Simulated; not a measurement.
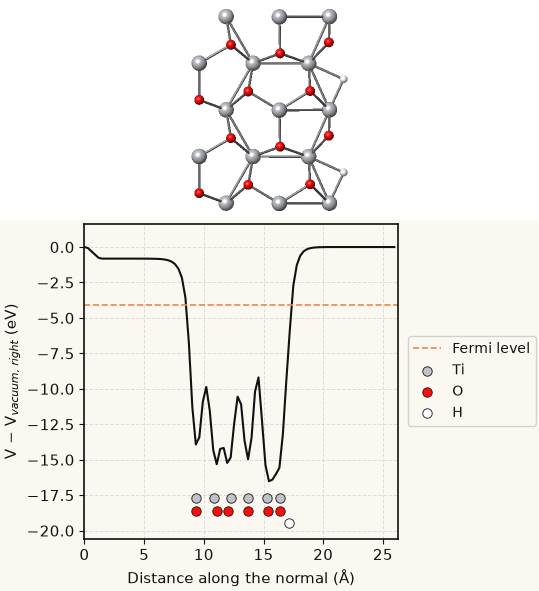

Plane-averaged electrostatic potential energy of an electron across the slab; circles at the bottom mark the heights of the atoms (positions after relaxation). The structure is drawn too.

Input of the run:

```
crystal:
  lattice:
    - [2.8742045074, 0.0, 0.0]
    - [0.0, 5.0176385908, 0.0]
    - [0.0, 0.0, 26.2423374777]
  atoms:
    - { symbol: Ti, position: [0.0, 0.5, 0.3239040732] }
    - { symbol: O, position: [0.0, 0.8934205613, 0.3239040732] }
    - { symbol: Ti, position: [0.5, 0.0, 0.3790998993] }
    - { symbol: O, position: [0.0, 0.3032897194, 0.3890495919] }
    - { symbol: O, position: [0.0, 0.8032897194, 0.4243460329] }
    - { symbol: Ti, position: [0.5, 0.5, 0.4342957254] }
    - { symbol: Ti, position: [0.0, -0.0046169668, 0.4902203103] }
    - { symbol: O, position: [0.0, 0.3901237245, 0.4892246844] }
    - { symbol: Ti, position: [0.5, 0.496145933, 0.5437119181] }
    - { symbol: O, position: [0.0, 0.797020482, 0.5586752194] }
    - { symbol: O, position: [0.0, 0.3023990377, 0.5910182694] }
    - { symbol: Ti, position: [0.5, 0.0261730721, 0.5917458027] }
    - { symbol: H, position: [0.5, 0.0261730721, 0.6649100169] }
basis:
  ecutwfc: 420
kpoints:
  mp_grid: { grid: [10, 6, 1] }
hamiltonian:
  xc: pbe
scf:
  occupations: { method: gaussian, width: 0.1 }
output:
  forces: true
  eigenvalues: true
  write_density: true
  write_potential: true
  elf: true
  volumetric_format: npy
relax:
  adjacent_minimum: "off"
  f_tol: 0.03
  max_steps: 70
  constraints: [{ sites: [0, 1, 2, 3, 4, 5] }]
efield:
  axis: 3
  dipole_correction: true
  ramp_width: 0.04
```

Run as:
```bash
dft run input.yaml --threads 2 --pin off --max-ram 5120MiB --backend cpu --events-out ev --progress --plain --runs-dir out
```

**Read off the work function of each face.**

The work function is 4.07 eV at the right face and 3.26 eV at the left.

**Do the two faces differ, and what does that say about the slab's dipole?**

The vacuum level is 0.82 eV higher at the right than at the left, so the slab carries a dipole along its normal; the ramp in the vacuum, at or near the edge of the plot, is the dipole correction that keeps each side flat. Some atoms were held fixed in the relaxation, which can itself make the faces differ.

The electron count is odd and the run has no spin polarisation, so a magnetic state may lie lower.

Time and hardware: the PBE relaxation behind this (13 atoms in its input) needed 4.7 min (wall time) on 2 threads of Intel Xeon 6975P-C (Granite Rapids), with a peak memory of 0.93 GiB. The host was shared, so the time is rough. The program was a development build.
